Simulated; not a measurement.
**Al8Ga24CuN32: geometry relaxation (part 1 of 4)**

- system: Al8Ga24CuN32 (defect cell, 65 atoms in the cell)
- method: DFT PBE, scalar-relativistic, plane waves, PAW, spin-polarised

The structure derives from a Materials Project entry.

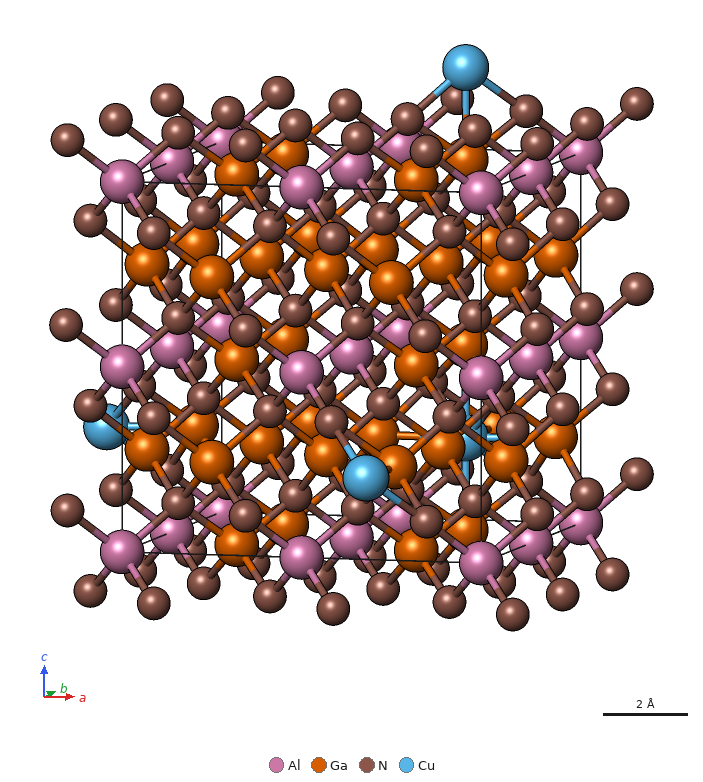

The starting structure (ball-and-stick view of the cell of the calculation, seen slightly off an axis; bonded neighbours outside the cell are drawn too). An atom can appear more than once, as a periodic image.

## Input file
```yaml
crystal:
  lattice:
    - [8.943371, 0.0, 0.0]
    - [0.0, 8.943371, 0.0]
    - [0.0, 0.0, 8.943371]
  atoms:
    - { symbol: Al, position: [0.0, 0.0, 0.0] }
    - { symbol: Al, position: [0.0, 0.0, 0.5] }
    - { symbol: Al, position: [0.0, 0.5, 0.0] }
    - { symbol: Al, position: [0.0, 0.5, 0.5] }
    - { symbol: Al, position: [0.5, 0.0, 0.0] }
    - { symbol: Al, position: [0.5, 0.0, 0.5] }
    - { symbol: Al, position: [0.5, 0.5, 0.0] }
    - { symbol: Al, position: [0.5, 0.5, 0.5] }
    - { symbol: Ga, position: [0.25, 0.25, 0.0] }
    - { symbol: Ga, position: [0.25, 0.25, 0.5] }
    - { symbol: Ga, position: [0.25, 0.75, 0.0] }
    - { symbol: Ga, position: [0.25, 0.75, 0.5] }
    - { symbol: Ga, position: [0.75, 0.25, 0.0] }
    - { symbol: Ga, position: [0.75, 0.25, 0.5] }
    - { symbol: Ga, position: [0.7502654753, 0.748735534, 0.0009711373] }
    - { symbol: Ga, position: [0.7491996219, 0.7485904586, 0.5001350165] }
    - { symbol: Ga, position: [0.25, 0.0, 0.25] }
    - { symbol: Ga, position: [0.25, 0.0, 0.75] }
    - { symbol: Ga, position: [0.25, 0.5, 0.25] }
    - { symbol: Ga, position: [0.25, 0.5, 0.75] }
    - { symbol: Ga, position: [0.7594362835, 0.0018761269, 0.2521018679] }
    - { symbol: Ga, position: [0.75, 0.0, 0.75] }
    - { symbol: Ga, position: [0.7546654757, 0.5016655703, 0.25074526] }
    - { symbol: Ga, position: [0.75, 0.5, 0.75] }
    - { symbol: Ga, position: [0.0, 0.25, 0.25] }
    - { symbol: Ga, position: [0.0, 0.25, 0.75] }
    - { symbol: Ga, position: [0.0001045178, 0.745648766, 0.2601206755] }
    - { symbol: Ga, position: [0.0, 0.75, 0.75] }
    - { symbol: Ga, position: [0.5, 0.25, 0.25] }
    - { symbol: Ga, position: [0.5, 0.25, 0.75] }
    - { symbol: Ga, position: [0.5007624694, 0.7573853685, 0.2495235132] }
    - { symbol: Ga, position: [0.5, 0.75, 0.75] }
    - { symbol: "N", position: [0.377857, 0.377857, 0.122143] }
    - { symbol: "N", position: [0.377857, 0.377857, 0.622143] }
    - { symbol: "N", position: [0.377857, 0.877857, 0.122143] }
    - { symbol: "N", position: [0.377857, 0.877857, 0.622143] }
    - { symbol: "N", position: [0.877857, 0.377857, 0.122143] }
    - { symbol: "N", position: [0.877857, 0.377857, 0.622143] }
    - { symbol: "N", position: [0.8825662073, 0.8755084818, 0.1218311238], spin: 0.5 }
    - { symbol: "N", position: [0.877857, 0.877857, 0.622143] }
    - { symbol: "N", position: [0.377857, 0.122143, 0.377857] }
    - { symbol: "N", position: [0.377857, 0.122143, 0.877857] }
    - { symbol: "N", position: [0.377857, 0.622143, 0.377857] }
    - { symbol: "N", position: [0.377857, 0.622143, 0.877857] }
    - { symbol: "N", position: [0.877857, 0.122143, 0.377857] }
    - { symbol: "N", position: [0.877857, 0.122143, 0.877857] }
    - { symbol: "N", position: [0.8757728004, 0.6198359766, 0.3776280903], spin: 0.5 }
    - { symbol: "N", position: [0.877857, 0.622143, 0.877857] }
    - { symbol: "N", position: [0.122143, 0.377857, 0.377857] }
    - { symbol: "N", position: [0.122143, 0.377857, 0.877857] }
    - { symbol: "N", position: [0.122143, 0.877857, 0.377857] }
    - { symbol: "N", position: [0.122143, 0.877857, 0.877857] }
    - { symbol: "N", position: [0.622143, 0.377857, 0.377857] }
    - { symbol: "N", position: [0.622143, 0.377857, 0.877857] }
    - { symbol: "N", position: [0.6169484696, 0.8784682471, 0.3823931863], spin: 0.5 }
    - { symbol: "N", position: [0.622143, 0.877857, 0.877857] }
    - { symbol: "N", position: [0.122143, 0.122143, 0.122143] }
    - { symbol: "N", position: [0.122143, 0.122143, 0.622143] }
    - { symbol: "N", position: [0.122143, 0.622143, 0.122143] }
    - { symbol: "N", position: [0.122143, 0.622143, 0.622143] }
    - { symbol: "N", position: [0.622143, 0.122143, 0.122143] }
    - { symbol: "N", position: [0.622143, 0.122143, 0.622143] }
    - { symbol: "N", position: [0.6205757229, 0.6281946511, 0.1196160088], spin: 0.5 }
    - { symbol: "N", position: [0.622143, 0.622143, 0.622143] }
    - { symbol: Cu, position: [0.7502441851, 0.74430638, 0.2498978439], spin: 0.5 }
magnetization:
  spin_polarized: true
basis:
  ecutwfc: 420
  fft_grid_basis: typed
kpoints:
  mp_grid: { grid: [2, 2, 2] }
hamiltonian:
  xc: pbe
  pseudopotentials: { kind: paw }
scf:
  occupations: { method: gaussian, width: 0.05 }
output:
  forces: true
  stress: false
  eigenvalues: false
  bader: false
  write_density: false
  volumetric_format: npy
  populations: true
relax:
  adjacent_minimum: "off"
  max_steps: 30
  f_tol: 0.05
```

Run on 8 threads of Intel Xeon (Granite Rapids), 32 GiB of memory available, shared host.

Launched with:
```bash
dft run input.yaml --threads 8 --pin off --max-ram 16384MiB --backend cpu --events-out ev --progress --plain --runs-dir out
```

## Output
```
settings of this run that can trade accuracy for cost: output.eigenvalues: false. Do not mix this run's numbers with those of runs without the same settings; the input reference describes each key
Engine: dft, x86_64-unknown-linux-gnu
Pseudopotentials: kind: paw
Pseudopotential: Al, paw, valence charge 3, recommended cutoff 420 eV (normal), Al.paw
Pseudopotential: Ga, paw, valence charge 13, recommended cutoff 420 eV (normal), Ga.paw
Pseudopotential: N, paw, valence charge 5, recommended cutoff 420 eV (normal), N.paw
Pseudopotential: Cu, paw, valence charge 19, recommended cutoff 420 eV (normal), Cu.paw
Functional definition: PBE
  parameter kappa = 0.804
  parameter beta = 0.06672455060314922
  exchange = pbe_x(kappa = kappa, mu = beta*pi^2/3)
  correlation = pbe_c(beta = beta)
Crystal: 65 atoms, lattice volume = 715.326 Å³
Basis set: ecut = 420 eV, 13949 PW (Γ), exchange–correlation on 120×120×120 points (8 copies of the dense FFT grid, shifted against one another)
Bands: 324, of which v1, the nominal top of the filled ones, is band 258 counted from 1 (257 counted from 0)
Symmetry: 1 space group operations
Space group: P1 (ITA 1), of the structure as read, at distance tolerance 8.9e-5 Å
Magnetic group: BNS 1.1 (UNI 1), of the structure as read, at distance tolerance 8.9e-5 Å
k-points: 8
Non-local potential: Al, projectors of the file, l = 0: 2, l = 1: 2, l = 2: 1
Non-local potential: Ga, projectors of the file, l = 0: 2, l = 1: 2, l = 2: 3, l = 3: 1
Non-local potential: N, projectors of the file, l = 0: 2, l = 1: 2, l = 2: 1
Non-local potential: Cu, projectors of the file, l = 0: 3, l = 1: 2, l = 2: 3, l = 3: 1
PAW form: soft (Blöchl's): semilocal exchange-correlation on the pseudo side does not see the compensation charge
PAW one-centre angular grid: Al, 110 points (default); XC on 64 Gauss nodes
PAW one-centre angular grid: Ga, 590 points (default); XC on 64 Gauss nodes
PAW one-centre angular grid: N, 110 points (default); XC on 64 Gauss nodes
PAW one-centre angular grid: Cu, 590 points (default); XC on 64 Gauss nodes
Initial density: superposition of atomic densities (chi_scale 0.1, normalization cell, long waves kept (reshape's long-wave potential 0.24 eV rms))
Starting moments: Σ|m| = 2.5 μB on 5 of 65 sites
Initial wavefunctions: pseudopotential atomic-orbital guess
Functional: x = pbe(κ = 0.804, μ = 0.2195149727645171), c = pbe(β = 0.06672455060314922)
SCF iter   1: F=—  HF=-114066.156576 eV  |F-HF|=—  |Δ(HF+E_count)|=         —  Δρ=5.85e-2 (↑5.55e-2 ↓5.85e-2)  dr2=9.11e1  dr2_m=7.78e-1  M=0.601 μB ∫|m|=0.715 μB  β_m=0.30  ethr=3.10e-3  ⟨swp⟩=5.4  Hψ=18350  notcnv=0  defer=317
preconditioner: auto → Kerker (q_TF=auto, 2.583 Å⁻¹)  [metal: Δε(μ)=0.029 eV  Ē_g=16.670 eV  σ=0.050 eV  W_gap=0.30  n_scr=202 (ndim 8)  ℏωp=31.3 eV  f_vac=0.000  D(μ)=8.20/eV (n_scr^D=32)]
spin=Collinear: Kerker preconditioning applied to the charge; magnetization (m = ρ↑ − ρ↓) channel mixes plain (no charge-response kernel on spin).
SCF iter   2: F=—  HF=-114049.774187 eV  |F-HF|=—  |Δ(HF+E_count)|=    1.64e1  Δρ=3.64e-2 (↑3.43e-2 ↓3.64e-2)  dr2=3.47e1  dr2_m=4.35e-1  M=0.413 μB ∫|m|=0.533 μB  β_m=0.30  ethr=3.10e-3  ⟨swp⟩=2.0  Hψ=7490  notcnv=0  defer=972
SCF iter   3: F=—  HF=-114041.148584 eV  |F-HF|=—  |Δ(HF+E_count)|=    8.63e0  Δρ=1.66e-2 (↑1.66e-2 ↓1.59e-2)  dr2=4.46e0  dr2_m=2.50e-1  M=0.308 μB ∫|m|=0.416 μB  β_m=0.30  ethr=3.10e-3  ⟨swp⟩=3.1  Hψ=8419  notcnv=0  defer=972
SCF iter   4: F=—  HF=-114040.547375 eV  |F-HF|=—  |Δ(HF+E_count)|=   6.01e-1  Δρ=6.00e-3 (↑6.00e-3 ↓5.83e-3)  dr2=4.33e-1  dr2_m=1.42e-1  M=0.255 μB ∫|m|=0.350 μB  β_m=0.30  ethr=8.67e-4  ⟨swp⟩=2.7  Hψ=6115  notcnv=0  defer=947
SCF iter   5: F=—  HF=-114040.615268 eV  |F-HF|=—  |Δ(HF+E_count)|=   6.79e-2  Δρ=4.80e-3 (↑4.60e-3 ↓4.80e-3)  dr2=2.50e-1  dr2_m=8.08e-2  M=0.196 μB ∫|m|=0.280 μB  β_m=0.30  ethr=8.41e-5  ⟨swp⟩=2.0  Hψ=5136  notcnv=0  defer=947
SCF iter   6: F=—  HF=-114040.659747 eV  |F-HF|=—  |Δ(HF+E_count)|=   4.45e-2  Δρ=2.81e-3 (↑2.54e-3 ↓2.81e-3)  dr2=4.19e-2  dr2_m=4.44e-2  M=0.211 μB ∫|m|=0.266 μB  β_m=0.30  ethr=4.85e-5  ⟨swp⟩=2.0  Hψ=5978  notcnv=0  defer=947
SCF iter   7: F=—  HF=-114040.665890 eV  |F-HF|=—  |Δ(HF+E_count)|=   6.14e-3  Δρ=2.06e-3 (↑2.06e-3 ↓2.06e-3)  dr2=2.67e-2  dr2_m=2.58e-2  M=0.176 μB ∫|m|=0.222 μB  β_m=0.30  ethr=8.13e-6  ⟨swp⟩=2.0  Hψ=5939  notcnv=0  defer=947
Mixer restart at iter 7: flushing history
spin-set hold released at iteration 7 (site moments contracting): the magnetisation degrees of freedom join the quasi-Newton model from the next iteration; the mixer history was flushed
SCF iter   8: F=—  HF=-114040.670447 eV  |F-HF|=—  |Δ(HF+E_count)|=   4.56e-3  Δρ=1.60e-3 (↑1.52e-3 ↓1.60e-3)  dr2=2.15e-2  dr2_m=1.49e-2  M=0.160 μB ∫|m|=0.196 μB  β_m=0.65  ethr=5.19e-6  ⟨swp⟩=1.2  Hψ=4241  notcnv=0  defer=947
SCF iter   9: F=—  HF=-114040.677567 eV  |F-HF|=—  |Δ(HF+E_count)|=   7.12e-3  Δρ=7.25e-4 (↑6.68e-4 ↓7.25e-4)  dr2=1.37e-2  dr2_m=2.52e-4  M=0.080 μB ∫|m|=0.089 μB  β_m=0.50  ethr=4.18e-6  ⟨swp⟩=2.0  Hψ=8405  notcnv=0  defer=947
SCF iter  10: F=—  HF=-114040.675506 eV  |F-HF|=—  |Δ(HF+E_count)|=   2.06e-3  Δρ=2.82e-4 (↑2.82e-4 ↓1.47e-4)  dr2=6.01e-3  dr2_m=1.51e-4  M=0.069 μB ∫|m|=0.077 μB  β_m=0.68  ethr=2.65e-6  ⟨swp⟩=2.0  Hψ=9274  notcnv=0  defer=948
SCF iter  11: F=—  HF=-114040.674751 eV  |F-HF|=—  |Δ(HF+E_count)|=   7.56e-4  Δρ=1.10e-4 (↑9.69e-5 ↓1.10e-4)  dr2=1.65e-3  dr2_m=2.02e-5  M=0.029 μB ∫|m|=0.034 μB  β_m=0.71  ethr=1.17e-6  ⟨swp⟩=2.0  Hψ=6450  notcnv=0  defer=948
SCF iter  12: F=—  HF=-114040.674441 eV  |F-HF|=—  |Δ(HF+E_count)|=   3.10e-4  Δρ=6.91e-5 (↑6.91e-5 ↓5.82e-5)  dr2=2.47e-4  dr2_m=1.77e-5  M=0.001 μB ∫|m|=0.012 μB  β_m=0.78  ethr=3.21e-7  ⟨swp⟩=2.0  Hψ=7295  notcnv=0  defer=948
SCF iter  13: F=—  HF=-114040.674412 eV  |F-HF|=—  |Δ(HF+E_count)|=   2.90e-5  Δρ=4.38e-5 (↑3.48e-5 ↓4.38e-5)  dr2=4.56e-5  dr2_m=6.66e-6  M=-0.006 μB ∫|m|=0.008 μB  β_m=0.80  ethr=1.21e-8  ⟨swp⟩=2.1  Hψ=15358  notcnv=0
SCF iter  14: F=—  HF=-114040.674407 eV  |F-HF|=—  |Δ(HF+E_count)|=   4.49e-6  Δρ=1.78e-5 (↑1.77e-5 ↓1.78e-5)  dr2=1.24e-5  dr2_m=7.34e-7  M=-0.006 μB ∫|m|=0.006 μB  β_m=0.72  ethr=8.86e-9  ⟨swp⟩=3.1  Hψ=13431  notcnv=0
SCF iter  15: F=-114040.674401 eV  HF=-114040.674404 eV  |F-HF|=2.53e-6  |Δ(HF+E_count)|=   3.81e-6  Δρ=8.16e-6 (↑7.34e-6 ↓8.16e-6)  dr2=3.39e-6  dr2_m=1.32e-7  M=-0.005 μB ∫|m|=0.005 μB  ethr=2.40e-9  ⟨swp⟩=3.0  Hψ=12516  notcnv=0
WARN: the starting moments were not kept: the SCF closed with an absolute magnetisation of 5.2e-3 μB, where they sum to 2.5 μB in size (5 sites). That is at most 0.1 of that sum. Measured as dr2_m measures the in/out step, that magnetisation stands 5.6e-7 eV from none, at or under the dr2_threshold of 6.3e-5 eV: it is no larger than a step whose dr2_m would equal this threshold. The system may hold no moment; this SCF shows only that its start led to no more than that. To try another start: raise the starting moments (crystal.atoms[].spin, magnetization.per_species, magnetization.initial_magnetization, or on a non-collinear deck that types none of these the spinor_matrix: blocks that start its atoms; where the total moment is fixed, keep their sum and leave initial_magnetization as it is; typed ones take the place of any that the run laid by itself, positive ones on a crystal's lanthanoids without a Hubbard term where scf.initial_density.shell_occupations: [] is typed) or, if the notice of its spin-set hold's release reads "site moments contracting" or "site moments show no strong build", lengthen the hold (scf.mixing.spin_hold: { on: { confirm: 4 } }). Each may lead to a state that holds a moment. A second SCF, from the converged charge density, with the starting moments and any scf.initial_density.shell_occupations laid on it anew, would have followed, and was not run: the deck does not ask for one (magnetization.retry_lost_moments is false, the default). To let it run, set magnetization.retry_lost_moments: true and run the deck again, where that key's refused combinations let it; where memory then withholds it, that run's warning says so.
SCF 1 converged in 15 iterations: F = -114040.674401 eV  dr2 = 3.39e-6
  greatest PAW one-centre occupation: 1.000 electrons in one spin orbital (limit 2), on the Cu atom at site 64 (counted from 0), in its partial waves of l = 0
relax step   1: F+E_penalty+E_count = -114040.67440110 eV  Δ(F+E_penalty+E_count) = +0.000e0 eV  max|allowed force component| = 4.353e0 eV/Å  Δτ_max = 0.0000 Å  (15 SCF iters, dr2 threshold 6.25e-5 eV, accepted)
Initial density: handed on by an earlier stage of this run
Starting moments: Σ|m| = 2.5 μB on 5 of 65 sites; this step starts from the density that it was given
Initial wavefunctions: those handed on with the density
iter 1 solved again at ethr=6.03e-5 eV; its pass at ethr=3.10e-3 eV (dr2=3.10e-1 eV) is discarded
SCF iter   1: F=—  HF=-114042.101683 eV  |F-HF|=—  |Δ(HF+E_count)|=         —  Δρ=4.50e-3 (↑4.41e-3 ↓4.50e-3)  dr2=3.11e-1  dr2_m=1.56e-3  M=-0.024 μB ∫|m|=0.039 μB  β_m=0.30  ethr=6.03e-5  ⟨swp⟩=1.0  Hψ=17998  notcnv=0  defer=957
preconditioner: auto → Kerker (q_TF=auto, 2.583 Å⁻¹)  [metal: Δε(μ)=0.001 eV  Ē_g=16.163 eV  σ=0.050 eV  W_gap=0.01  n_scr=202 (ndim 8)  ℏωp=31.3 eV  f_vac=0.000  D(μ)=14.71/eV (n_scr^D=80)]
spin=Collinear: Kerker preconditioning applied to the charge; magnetization (m = ρ↑ − ρ↓) channel mixes plain (no charge-response kernel on spin).
SCF iter   2: F=—  HF=-114042.058878 eV  |F-HF|=—  |Δ(HF+E_count)|=   4.28e-2  Δρ=3.01e-3 (↑2.93e-3 ↓3.01e-3)  dr2=1.36e-1  dr2_m=8.58e-4  M=-0.023 μB ∫|m|=0.033 μB  β_m=0.55  ethr=6.03e-5  ⟨swp⟩=2.0  Hψ=5187  notcnv=0  defer=957
SCF iter   3: F=—  HF=-114042.033328 eV  |F-HF|=—  |Δ(HF+E_count)|=   2.55e-2  Δρ=8.45e-4 (↑8.37e-4 ↓8.45e-4)  dr2=1.47e-2  dr2_m=6.30e-5  M=-0.017 μB ∫|m|=0.020 μB  β_m=0.55  ethr=2.64e-5  ⟨swp⟩=2.0  Hψ=8373  notcnv=0  defer=957
SCF iter   4: F=—  HF=-114042.032806 eV  |F-HF|=—  |Δ(HF+E_count)|=   5.22e-4  Δρ=6.63e-4 (↑6.63e-4 ↓6.63e-4)  dr2=1.13e-2  dr2_m=1.05e-5  M=-0.013 μB ∫|m|=0.015 μB  β_m=0.47  ethr=2.85e-6  ⟨swp⟩=2.0  Hψ=9338  notcnv=0  defer=957
SCF iter   5: F=—  HF=-114042.031236 eV  |F-HF|=—  |Δ(HF+E_count)|=   1.57e-3  Δρ=1.99e-4 (↑1.99e-4 ↓1.93e-4)  dr2=1.95e-3  dr2_m=2.07e-6  M=-0.011 μB ∫|m|=0.012 μB  β_m=0.69  ethr=2.19e-6  ⟨swp⟩=2.0  Hψ=8350  notcnv=0  defer=957
SCF iter   6: F=—  HF=-114042.030954 eV  |F-HF|=—  |Δ(HF+E_count)|=   2.82e-4  Δρ=7.05e-5 (↑7.00e-5 ↓7.05e-5)  dr2=3.52e-4  dr2_m=2.15e-7  M=-0.007 μB ∫|m|=0.007 μB  β_m=0.64  ethr=3.80e-7  ⟨swp⟩=2.0  Hψ=8105  notcnv=0  defer=957
SCF iter   7: F=—  HF=-114042.030839 eV  |F-HF|=—  |Δ(HF+E_count)|=   1.15e-4  Δρ=4.83e-5 (↑4.74e-5 ↓4.83e-5)  dr2=1.45e-4  dr2_m=1.10e-7  M=-0.005 μB ∫|m|=0.005 μB  β_m=0.81  ethr=6.83e-8  ⟨swp⟩=2.0  Hψ=8463  notcnv=0  defer=957
SCF iter   8: F=-114042.030800 eV  HF=-114042.030816 eV  |F-HF|=1.53e-5  |Δ(HF+E_count)|=   2.35e-5  Δρ=1.53e-5 (↑1.53e-5 ↓1.51e-5)  dr2=2.15e-5  dr2_m=1.28e-8  M=-0.002 μB ∫|m|=0.003 μB  ethr=1.94e-8  ⟨swp⟩=1.2  Hψ=13517  notcnv=0
the starting moments were not kept: the SCF closed with an absolute magnetisation of 2.6e-3 μB, where they sum to 2.5 μB in size (5 sites). That is at most 0.1 of that sum. Measured as dr2_m measures the in/out step, that magnetisation stands 9.2e-8 eV from none, at or under the dr2_threshold of 1.0e-4 eV: it is no larger than a step whose dr2_m would equal this threshold.
SCF 2 converged in 8 iterations: F = -114042.030800 eV  dr2 = 2.15e-5
relax step   2: F+E_penalty+E_count = -114042.03080034 eV  Δ(F+E_penalty+E_count) = -1.356e0 eV  max|allowed force component| = 1.942e0 eV/Å  Δτ_max = 0.0842 Å  (8 SCF iters, dr2 threshold 1.00e-4 eV, accepted)
```

The run behind this (65 atoms in its input) took 1.7 min (wall time) on 8 threads of Intel Xeon 6975P-C (Granite Rapids). The machine was shared, and the program was a development build.
